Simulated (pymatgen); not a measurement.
# X-ray and neutron powder patterns of K₂MnF₄

K₂MnF₄ (space group I4/mmm, No. 139), a = 4.155 Å and c = 13.205 Å (computed by DFT). Both patterns were computed from this one structure by kinematic theory, for X-rays of 0.5 Å and neutrons of 2.0775 Å (nuclear scattering alone). The axis d doesn’t depend on the wavelength, so lines of the same planes stand at the same place.

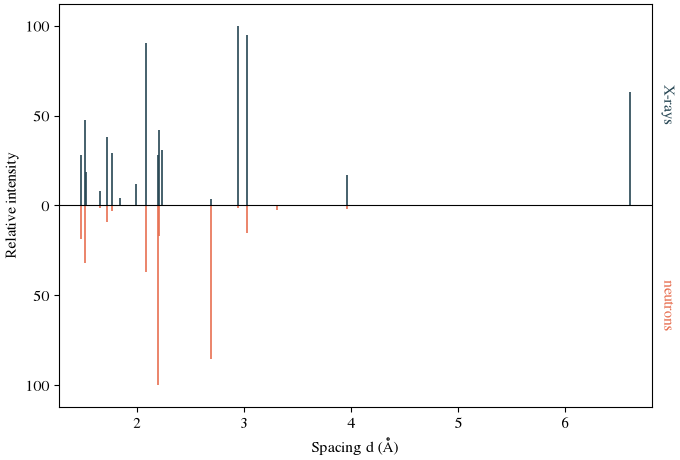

In the range that both cover, (110) (d = 2.938 Å) is the strongest line with X-rays and (114) (d = 2.195 Å) with neutrons. (112) goes from 4 % with X-rays to 85 % with neutrons. (110) goes from 100 % with X-rays to 1 % with neutrons. X-rays scatter from electrons, so Mn with 25 of them outweighs F with 9, and the atoms' scattering falls off towards small d. Neutrons scatter from nuclei, without such a fall-off, and with scattering lengths that have nothing to do with the number of electrons: −3.7 fm for Mn, 3.7 fm for K and 5.7 fm for F. The negative sign of Mn means a phase opposite to that of the other nuclei. The X-ray pattern was computed with the atoms at rest, the neutron pattern with B factors of 1.1 to 1.6 Å². Both patterns are scaled to their strongest line in the range shown; lines under about 1 % are missing. Whether K₂MnF₄ takes this structure at room conditions isn't tested here.

What the underlying runs cost (pymatgen, K2MnF4), all on 1 thread of Arm Neoverse V1, shared host:

| run | wall time |
| --- | --- |
| X-ray powder pattern | 1.5 s |
| neutron powder pattern | 1.5 s |
